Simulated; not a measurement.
**Y3NbO2: single-point calculation**

System: Y3NbO2 (P-4m2, 6 atoms in the cell).
Method: DFT PBE, scalar-relativistic, plane waves, PAW, spin-polarised.

The structure was made by a generator, so it may or may not be a known phase. Figures and captions count atoms from 1; the log counts them from 0 in places.

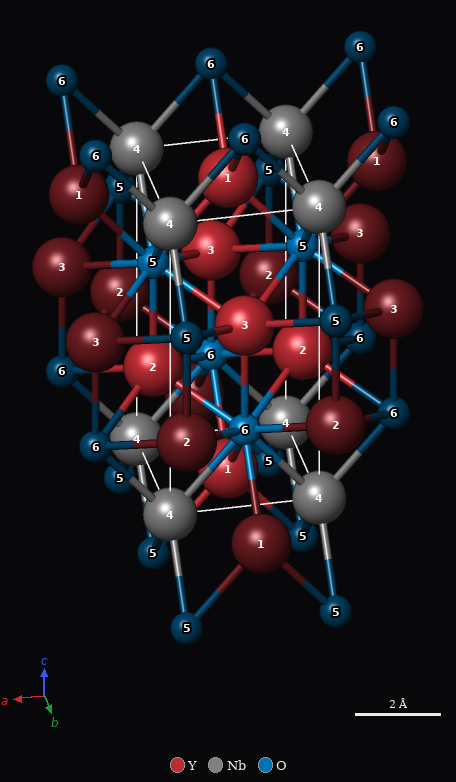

Fig. 1: The structure (ball-and-stick view of the cell of the calculation, seen at an oblique angle; neighbours outside the cell are drawn fainter; atoms are numbered from 1 in the order of the input). An atom can appear more than once, as a periodic image.

Results in brief:

```tsv
quantity	value
outcome	converged
space group (tolerance 0.01 Å)	P-4m2 (115)
electrons treated	58
free energy	−17231.5032 eV
Fermi energy	13.865 eV
gap on the k-point mesh	none (metallic)
net moment of the cell	0.42 μB
integrated absolute moment	0.50 μB
pressure	5.26 GPa
largest force (length of the vector)	2.257 eV/Å
hardware	1 thread of Intel Xeon (Granite Rapids), 12 GiB of memory available, shared host
wall time	16 s
peak memory	0.47 GiB
```

The program warns: spin is on but no starting moments are given.

Input:
```yaml
crystal:
  lattice:
    - [3.6079116, 0.0, 0.0]
    - [0.0, 3.6079116, 0.0]
    - [0.0, 0.0, 7.9483032]
  atoms:
    - { symbol: "Y", position: [0.5, 0.5, 0.0] }
    - { symbol: "Y", position: [0.0, 0.5, 0.37862599] }
    - { symbol: "Y", position: [0.5, 0.0, 0.62137401] }
    - { symbol: Nb, position: [0.0, 0.0, 0.0] }
    - { symbol: O, position: [0.0, 0.5, 0.73761201] }
    - { symbol: O, position: [0.5, 0.0, 0.26238799] }
basis:
  ecutwfc: 420
kpoints:
  mp_grid: { grid: [6, 6, 2] }
hamiltonian:
  xc: pbe
scf:
  occupations: { method: gaussian, width: 0.1 }
  lower_state_search: "off"
output:
  forces: true
  stress: true
  eigenvalues: true
  populations: true
magnetization:
  spin_polarized: true
```

Run as:
```bash
dft run input.yaml --threads 1 --pin off --max-ram 2560MiB --backend cpu --events-out ev --progress --plain --runs-dir out
```

Output:
```
band count auto-derived: 38 (N_el = 58.0; filled up to band 29; 35 by the electrons, moments and atoms)
Engine: dft, x86_64-unknown-linux-gnu
Pseudopotentials: kind: paw
Pseudopotential: Y, paw, valence charge 11, recommended cutoff 420 eV (normal), Y.paw
Pseudopotential: Nb, paw, valence charge 13, recommended cutoff 420 eV (normal), Nb.paw
Pseudopotential: O, paw, valence charge 6, recommended cutoff 420 eV (normal), O.paw
Functional definition: PBE
  parameter kappa = 0.804
  parameter beta = 0.06672455060314922
  exchange = pbe_x(kappa = kappa, mu = beta*pi^2/3)
  correlation = pbe_c(beta = beta)
Crystal: 6 atoms, lattice volume = 103.463 Å³
Basis set: ecut = 420 eV, 2003 PW (Γ), exchange–correlation on 50×50×108 points (8 copies of the dense FFT grid, shifted against one another)
Bands: 38, of which v1, the nominal top of the filled ones, is band 29 counted from 1 (28 counted from 0)
Symmetry: 8 space group operations
Space group: P-4m2 (ITA 115), of the structure as read, at distance tolerance 4.7e-5 Å
k-points: 20 of 72
Non-local potential: Y, projectors of the file, l = 0: 3, l = 1: 2, l = 2: 2, l = 3: 1
Non-local potential: Nb, projectors of the file, l = 0: 3, l = 1: 2, l = 2: 2, l = 3: 1
Non-local potential: O, projectors of the file, l = 0: 2, l = 1: 2, l = 2: 1
PAW form: soft (Blöchl's): semilocal exchange-correlation on the pseudo side does not see the compensation charge
PAW one-centre angular grid: Y, 590 points (default); XC on 64 Gauss nodes
PAW one-centre angular grid: Nb, 590 points (default); XC on 64 Gauss nodes
PAW one-centre angular grid: O, 110 points (default); XC on 64 Gauss nodes
Initial density: superposition of atomic densities (chi_scale 0.1, normalization cell, long waves kept (reshape's long-wave potential 0.20 eV rms))
Initial wavefunctions: pseudopotential atomic-orbital guess
Functional: x = pbe(κ = 0.804, μ = 0.2195149727645171), c = pbe(β = 0.06672455060314922)
SCF iter   1: F=—  HF=-17245.452882 eV  |F-HF|=—  |Δ(HF+E_count)|=         —  Δρ=1.23e-1 (↑1.23e-1 ↓1.23e-1)  dr2=1.21e2  dr2_m=0.00e0  M=0.000 μB ∫|m|=0.000 μB  β_m=0.30  ethr=3.10e-3  ⟨swp⟩=5.7  Hψ=3140  notcnv=0
preconditioner: auto → Kerker (q_TF=auto, 2.477 Å⁻¹)  [metal: Δε(μ)=0.032 eV  Ē_g=6.282 eV  σ=0.100 eV  W_gap=0.18  n_scr=30 (ndim 8)  ℏωp=18.6 eV  f_vac=0.000  D(μ)=6.67/eV (n_scr^D=56)]
spin=Collinear: Kerker preconditioning applied to the charge; magnetization (m = ρ↑ − ρ↓) channel mixes plain (no charge-response kernel on spin).
SCF iter   2: F=—  HF=-17233.237119 eV  |F-HF|=—  |Δ(HF+E_count)|=    1.22e1  Δρ=2.55e-2 (↑2.55e-2 ↓2.55e-2)  dr2=1.19e1  dr2_m=0.00e0  M=0.000 μB ∫|m|=0.000 μB  β_m=0.31  ethr=3.10e-3  ⟨swp⟩=4.0  Hψ=1755  notcnv=0  defer=46
SCF iter   3: F=—  HF=-17232.351906 eV  |F-HF|=—  |Δ(HF+E_count)|=   8.85e-1  Δρ=1.75e-2 (↑1.75e-2 ↓1.75e-2)  dr2=3.71e0  dr2_m=0.00e0  M=0.000 μB ∫|m|=0.000 μB  β_m=0.49  ethr=3.10e-3  ⟨swp⟩=2.0  Hψ=1027  notcnv=0  defer=53
SCF iter   4: F=—  HF=-17227.636467 eV  |F-HF|=—  |Δ(HF+E_count)|=    4.72e0  Δρ=5.45e-2 (↑5.45e-2 ↓3.77e-2)  dr2=4.25e0  dr2_m=1.89e0  M=6.237 μB ∫|m|=6.237 μB  ethr=3.10e-3  ⟨swp⟩=2.7  Hψ=1105  notcnv=0  defer=53
Mixer restart at iter 4: flushing history
SCF iter   5: F=—  HF=-17231.171286 eV  |F-HF|=—  |Δ(HF+E_count)|=         —  Δρ=3.17e-2 (↑1.51e-2 ↓3.17e-2)  dr2=7.15e0  dr2_m=3.41e-1  M=3.647 μB ∫|m|=3.650 μB  β_m=0.49  ethr=3.10e-3  ⟨swp⟩=4.3  Hψ=3133  notcnv=0  defer=61
SCF iter   6: F=—  HF=-17230.997216 eV  |F-HF|=—  |Δ(HF+E_count)|=   1.74e-1  Δρ=2.07e-2 (↑2.07e-2 ↓1.68e-2)  dr2=4.00e-1  dr2_m=2.89e-1  M=2.652 μB ∫|m|=2.658 μB  β_m=0.55  ethr=3.10e-3  ⟨swp⟩=2.5  Hψ=2282  notcnv=0  defer=83
SCF iter   7: F=—  HF=-17231.178333 eV  |F-HF|=—  |Δ(HF+E_count)|=   1.81e-1  Δρ=1.20e-2 (↑1.20e-2 ↓1.19e-2)  dr2=1.30e-1  dr2_m=1.20e-1  M=2.190 μB ∫|m|=2.199 μB  β_m=0.63  ethr=6.90e-4  ⟨swp⟩=2.0  Hψ=1996  notcnv=0  defer=98
SCF iter   8: F=—  HF=-17231.412432 eV  |F-HF|=—  |Δ(HF+E_count)|=   2.34e-1  Δρ=9.75e-3 (↑9.75e-3 ↓7.90e-3)  dr2=3.78e-1  dr2_m=6.00e-2  M=0.938 μB ∫|m|=0.989 μB  β_m=0.43  ethr=2.25e-4  ⟨swp⟩=2.1  Hψ=2469  notcnv=0  defer=98
SCF iter   9: F=—  HF=-17231.490180 eV  |F-HF|=—  |Δ(HF+E_count)|=   7.77e-2  Δρ=3.30e-3 (↑2.52e-3 ↓3.30e-3)  dr2=1.62e-2  dr2_m=6.98e-3  M=0.602 μB ∫|m|=0.655 μB  β_m=0.70  ethr=2.25e-4  ⟨swp⟩=2.0  Hψ=2371  notcnv=0  defer=110
SCF iter  10: F=—  HF=-17231.502591 eV  |F-HF|=—  |Δ(HF+E_count)|=   1.24e-2  Δρ=1.86e-3 (↑1.86e-3 ↓1.31e-3)  dr2=1.75e-2  dr2_m=1.32e-3  M=0.409 μB ∫|m|=0.518 μB  β_m=0.85  ethr=2.79e-5  ⟨swp⟩=2.1  Hψ=2505  notcnv=0  defer=98
SCF iter  11: F=—  HF=-17231.503299 eV  |F-HF|=—  |Δ(HF+E_count)|=   7.08e-4  Δρ=1.14e-3 (↑1.14e-3 ↓9.62e-4)  dr2=9.85e-3  dr2_m=3.76e-4  M=0.441 μB ∫|m|=0.493 μB  β_m=0.75  ethr=2.79e-5  ⟨swp⟩=2.0  Hψ=1825  notcnv=0  defer=98
SCF iter  12: F=—  HF=-17231.503124 eV  |F-HF|=—  |Δ(HF+E_count)|=   1.75e-4  Δρ=6.61e-4 (↑6.61e-4 ↓4.53e-4)  dr2=3.26e-3  dr2_m=1.66e-4  M=0.436 μB ∫|m|=0.495 μB  β_m=0.68  ethr=1.70e-5  ⟨swp⟩=1.6  Hψ=1553  notcnv=0  defer=99
SCF iter  13: F=—  HF=-17231.503188 eV  |F-HF|=—  |Δ(HF+E_count)|=   6.41e-5  Δρ=1.79e-4 (↑1.14e-4 ↓1.79e-4)  dr2=4.20e-5  dr2_m=1.40e-5  M=0.425 μB ∫|m|=0.501 μB  β_m=0.84  ethr=5.62e-6  ⟨swp⟩=1.9  Hψ=1534  notcnv=0  defer=97
SCF iter  14: F=—  HF=-17231.503214 eV  |F-HF|=—  |Δ(HF+E_count)|=   2.60e-5  Δρ=1.09e-4 (↑5.19e-5 ↓1.09e-4)  dr2=2.80e-5  dr2_m=4.37e-6  M=0.423 μB ∫|m|=0.501 μB  β_m=0.92  ethr=7.24e-8  ⟨swp⟩=2.0  Hψ=2207  notcnv=0  defer=97
SCF iter  15: F=—  HF=-17231.503233 eV  |F-HF|=—  |Δ(HF+E_count)|=   1.94e-5  Δρ=5.68e-5 (↑4.40e-5 ↓5.68e-5)  dr2=3.07e-5  dr2_m=6.56e-7  M=0.424 μB ∫|m|=0.500 μB  β_m=0.96  ethr=4.84e-8  ⟨swp⟩=2.1  Hψ=2395  notcnv=0  defer=97
SCF iter  16: F=—  HF=-17231.503234 eV  |F-HF|=—  |Δ(HF+E_count)|=   6.59e-7  Δρ=2.05e-5 (↑1.21e-5 ↓2.05e-5)  dr2=2.01e-6  dr2_m=1.51e-7  M=0.424 μB ∫|m|=0.499 μB  β_m=0.98  ethr=4.84e-8  ⟨swp⟩=2.0  Hψ=1523  notcnv=0  defer=97
SCF iter  17: F=—  HF=-17231.503234 eV  |F-HF|=—  |Δ(HF+E_count)|=   6.22e-7  Δρ=9.69e-6 (↑7.13e-6 ↓9.69e-6)  dr2=2.15e-7  dr2_m=5.30e-8  M=0.423 μB ∫|m|=0.498 μB  β_m=0.99  ethr=3.47e-9  ⟨swp⟩=2.1  Hψ=1772  notcnv=0  defer=97
iter 18 did not close the SCF: its close was put off for a magnetic moment that had not settled (scf_convergence_deferred on its scf_iter line)
SCF iter  18: F=-17231.503235 eV  HF=-17231.503235 eV  |F-HF|=3.22e-8  |Δ(HF+E_count)|=   4.05e-7  Δρ=4.45e-6 (↑4.45e-6 ↓3.93e-6)  dr2=7.94e-9  dr2_m=1.54e-8  M=0.422 μB ∫|m|=0.497 μB  β_m=0.99  ethr=1.72e-10  ⟨swp⟩=11.0  Hψ=6554  notcnv=0
iter 19 did not close the SCF: its close was put off for a magnetic moment that had not settled (scf_convergence_deferred on its scf_iter line)
SCF iter  19: F=-17231.503235 eV  HF=-17231.503235 eV  |F-HF|=3.47e-9  |Δ(HF+E_count)|=   1.48e-7  Δρ=2.01e-6 (↑1.15e-6 ↓2.01e-6)  dr2=3.73e-9  dr2_m=1.87e-9  M=0.422 μB ∫|m|=0.496 μB  β_m=1.00  ethr=1.37e-11  ⟨swp⟩=1.6  Hψ=4699  notcnv=0
iter 20 did not close the SCF: its close was put off for a magnetic moment that had not settled (scf_convergence_deferred on its scf_iter line)
SCF iter  20: F=-17231.503235 eV  HF=-17231.503235 eV  |F-HF|=2.58e-10  |Δ(HF+E_count)|=   1.68e-8  Δρ=4.91e-7 (↑4.70e-7 ↓4.91e-7)  dr2=8.08e-10  dr2_m=1.02e-10  M=0.422 μB ∫|m|=0.496 μB  β_m=1.00  ethr=6.43e-12  ⟨swp⟩=1.4  Hψ=4514  notcnv=0
SCF iter  21: F=-17231.503235 eV  HF=-17231.503235 eV  |F-HF|=1.89e-10  |Δ(HF+E_count)|=  7.06e-10  Δρ=2.67e-7 (↑2.67e-7 ↓2.62e-7)  dr2=2.58e-10  dr2_m=9.55e-12  M=0.422 μB ∫|m|=0.496 μB  ethr=1.39e-12  ⟨swp⟩=1.1  Hψ=4176  notcnv=0
SCF 1 converged in 21 iterations: F = -17231.503235 eV  dr2 = 2.58e-10
  greatest PAW one-centre occupation: 0.997 electrons in one spin orbital (limit 2), on the Nb atom at site 3 (counted from 0), in its partial waves of l = 0
```

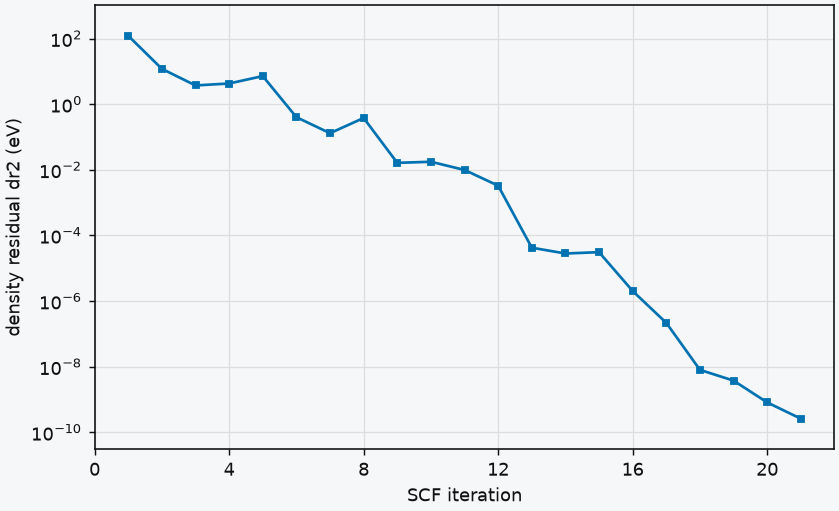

Fig. 2: Convergence of the self-consistent field: density residual dr2 against the SCF iteration. The residual comes down, with one marked jump up, by a factor of about 3, at step 8.

```
SCF converged after 21 iterations
Magnetization: 0.4219 μB (29.2109 up, 28.7891 down)
Absolute magnetization: 0.4957 μB (∫|ρ↑−ρ↓|, with the PAW one-centre terms)
Spin contamination: 0.0416 ħ² per cell (⟨S²⟩ above its minimum at these occupations)
Per-site moments (μB) at R_I (Å): [(-0.0011465889582819757, 1.0523612377911626), (0.07729311563028492, 1.1192436912305268), (0.07729311563028465, 1.1192436912305266), (-0.021605622348227892, 1.0523612377911626), (0.013628866632322637, 1.1192436912305266), (0.013628866632322488, 1.1192436912305268)]
Free energy (F): -17231.503235 eV
Harris-Foulkes:  -17231.503235 eV  (|F-HF|=1.89e-10)
Internal energy: -17231.484078 eV  (E = F + TS)
E sigma→0 (E₀):  -17231.493656 eV
Entropy (-TS):   -0.019157 eV (-3.193 meV/atom)
Fermi energy:    13.865358 eV
--- Per-component energies (eV) ---
  E_band       = -290.355925
  E_kinetic    = 1674.754773
  E_local      = -3012.902147  (includes V_loc(G=0)·N_el)
  E_nonlocal   = 372.422611
  E_hartree    = 1010.333388
  E_xc         = -848.542982
  E_vxc        = -1006.060963  (∫ρ·V_xc dr)
  E_paw        = -11866.118906  (= ΣΔE_a)
  E_vpaw       = -339.242055  (= ΣTr[D̂ρ^β])
  E_aug_tail   = 0.004660  (compensation charges beyond the density's cutoff)
  E_ewald      = -4561.435476
  E_smearing   = -0.019157  (= −TS)
  E_closure    = 0.000000  (closes the sum)
  Σ components = -17231.503235   (vs F -17231.503235, Δ=0.00e0)
--- Forces (eV/Å), atoms counted from 1 ---
  atom   1  Y     -0.00000000     0.00000000     0.00000000
  atom   2  Y      0.00000000     0.00000000    -2.25671555
  atom   3  Y     -0.00000000     0.00000000     2.25671555
  atom   4  Nb     0.00000000    -0.00000000    -0.00000000
  atom   5  O     -0.00000000     0.00000000    -0.04024338
  atom   6  O     -0.00000000     0.00000000     0.04024338
  max |Σ_I F_I| component: 3.40e-17 eV/Å
--- Stress (GPa, compression-positive) ---
       10.746168       0.000000       0.000000
        0.000000      10.746168       0.000000
        0.000000       0.000000      -5.722101
  P = ⅓ Tr σ = 5.2567 GPa (52.567 kbar)
--- Band table (eV; the first three rows and the last of 40) ---
  k-point 0 ↑: bands = ["-40.9301", "-28.7709", "-28.5973", "-27.7367", "-17.2740", "-17.2740", "-17.1175", "-9.0206", "-8.8022", "-8.8022", "-8.6984", "-8.3965", "-8.3965", "-7.8788", "-7.7165", "-7.7165", "-4.8254", "-4.5325", "8.3414", "8.3593", "9.4739", "9.4739", "9.9657", "9.9657", "10.0285", "10.9239", "11.2292", "12.2041", "12.4140", "14.0565", "14.0565", "14.9670", "15.3531", "15.7043", "15.7924", "15.7924", "16.4080", "16.9350"]
  k-point 1 ↑: bands = ["-40.9301", "-28.7706", "-28.5977", "-27.7366", "-17.2740", "-17.2740", "-17.1175", "-9.0509", "-8.8016", "-8.8016", "-8.6214", "-8.3978", "-8.3978", "-7.9448", "-7.7158", "-7.7158", "-4.6833", "-4.6488", "8.1494", "8.2063", "9.5660", "9.5660", "9.8609", "9.8609", "10.2320", "11.2296", "11.4697", "12.4949", "12.8584", "13.2797", "13.9516", "13.9516", "14.9261", "15.6999", "16.0936", "16.0936", "16.7350", "16.9206"]
  k-point 2 ↑: bands = ["-40.9265", "-28.7539", "-28.6033", "-27.7513", "-17.2497", "-17.2431", "-17.1115", "-9.0368", "-8.9983", "-8.7688", "-8.5594", "-8.4885", "-8.4140", "-7.9071", "-7.8681", "-7.8165", "-4.7356", "-4.5064", "8.4664", "8.5991", "9.0668", "9.4454", "9.5701", "9.8916", "10.3605", "11.6857", "11.8262", "12.7241", "12.8355", "13.6394", "14.1185", "14.9782", "15.1607", "15.5818", "15.8459", "16.2738", "16.3712", "16.9432"]
  k-point 19 ↓: bands = ["-40.9223", "-28.5838", "-28.5838", "-27.7279", "-17.4844", "-17.4844", "-17.1002", "-9.1109", "-9.0871", "-8.6511", "-8.6511", "-8.5248", "-8.5029", "-7.8483", "-7.8135", "-7.8135", "-4.6260", "-4.6260", "8.6518", "8.8306", "8.8350", "8.8350", "9.1934", "9.3596", "11.8127", "11.8127", "12.6935", "12.8359", "13.7644", "14.0256", "15.6406", "15.8507", "16.4106", "16.4106", "17.4595", "17.7727", "17.7727", "19.1982"]
--- Löwdin populations: 6 sites ---
  site symbol       q [e]    m [muB]
     0      Y     10.8276    -0.0006
     1      Y     10.4896     0.2042
     2      Y     10.4896     0.2042
     3     Nb     12.6771    -0.0306
     4      O      6.6443     0.0131
     5      O      6.6443     0.0131
  spilling = 0.003920 (of n_electrons = 58.000000)
```

File populations.tsv:
```
# site	symbol	l	j	q_up	q_dn
# orbitals = lowdin
# n_electrons = 58.000000
# spilling = 0.003920
0	Y	0_4S	-	0.956825	0.956565
0	Y	0_5S	-	0.237624	0.236098
0	Y	1_4P	-	2.933986	2.933546
0	Y	2_4D	-	1.285052	1.287904
1	Y	0_4S	-	0.974193	0.973183
1	Y	0_5S	-	0.272383	0.241855
1	Y	1_4P	-	2.976917	2.972997
1	Y	2_4D	-	1.123431	0.954660
2	Y	0_4S	-	0.974193	0.973183
2	Y	0_5S	-	0.272383	0.241855
2	Y	1_4P	-	2.976917	2.972997
2	Y	2_4D	-	1.123431	0.954660
3	Nb	0_4S	-	0.920439	0.920421
3	Nb	0_5S	-	0.260491	0.260300
3	Nb	1_4P	-	2.954173	2.954078
3	Nb	2_4D	-	2.188167	2.219023
4	O	0_2S	-	0.903212	0.902858
4	O	1_2P	-	2.425524	2.412754
5	O	0_2S	-	0.903212	0.902858
5	O	1_2P	-	2.425524	2.412754
```

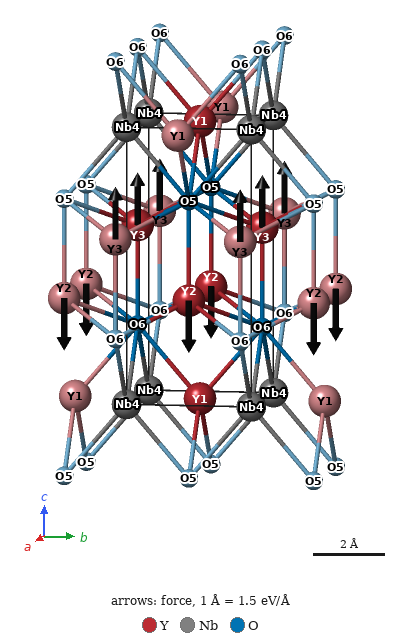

Fig. 3: Forces on the atoms as black arrows (ball-and-stick view of the cell of the calculation, seen slightly off an axis; neighbours outside the cell are drawn fainter; atoms are numbered from 1 in the order of the input); the smallest are left out. The largest act on Y2, Y3 (2.26 eV/Å). The geometry is not a stationary point of this energy.

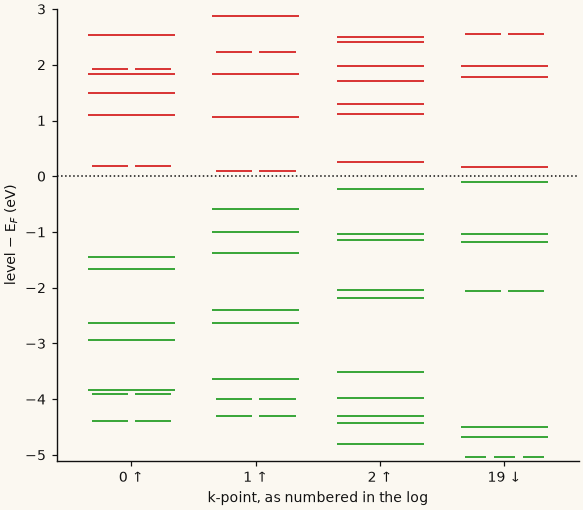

Fig. 4: Kohn–Sham levels near the Fermi level (dotted) at the few k-points that the log prints; levels within 0.02 eV of each other stand side by side. The system is metallic on the full mesh.
